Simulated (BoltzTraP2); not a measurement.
# AgI: the thermopower peaks and the band gap

AgI, hexagonal, space group P6₃mc (No. 186), a = 4.590 Å and c = 7.520 Å. Bands from the unnamed code with PBE, interpolated and summed by BoltzTraP2 with a constant relaxation time.

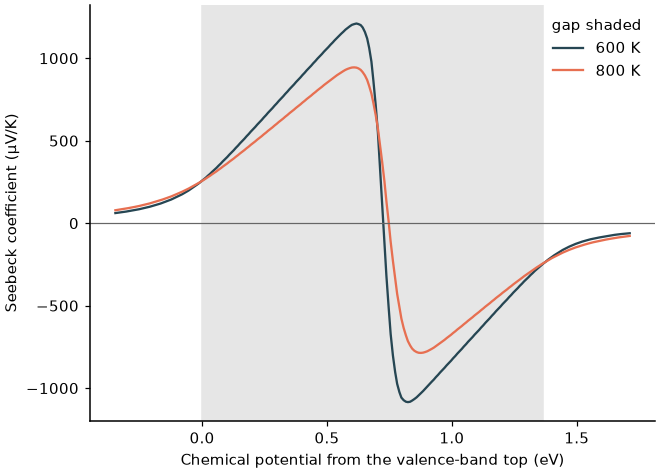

At 600 K S reaches 1210 µV/K on the hole side of the gap and −1085 µV/K on the electron side. It passes through zero at 0.73 eV, where the parts of holes and electrons cancel, close to the middle of the gap. The rule of Goldsmid and Sharp, E_g ≈ 2e|S|T at the largest |S|, gives 1.45 eV; the gap of these bands is 1.37 eV. PBE tends to make gaps too small, and the peaks with them. The bands have no spin–orbit coupling, which in a crystal with I shifts and splits the band edges somewhat.

Unless a measurement is named, the values are calculated.

Measured cost of this study's runs, whether or not they are used above (PBE, AgI, 4 atoms), all on 2 threads of AMD EPYC 9R45 (Zen 5), shared host:

| program | run | k-mesh | cutoff | dense mesh | wall time |
| --- | --- | --- | --- | --- | --- |
| unnamed code | relaxation of atoms | 9×9×4 | 420 eV | – | 12 s |
| unnamed code | SCF, dense-mesh levels and bands, from a saved state | 9×9×4 | 420 eV | 18×18×8 | 18 s |
| BoltzTraP2 | BoltzTraP2 interpolation and integration | – | – | 18×18×8 | 2.8 s |
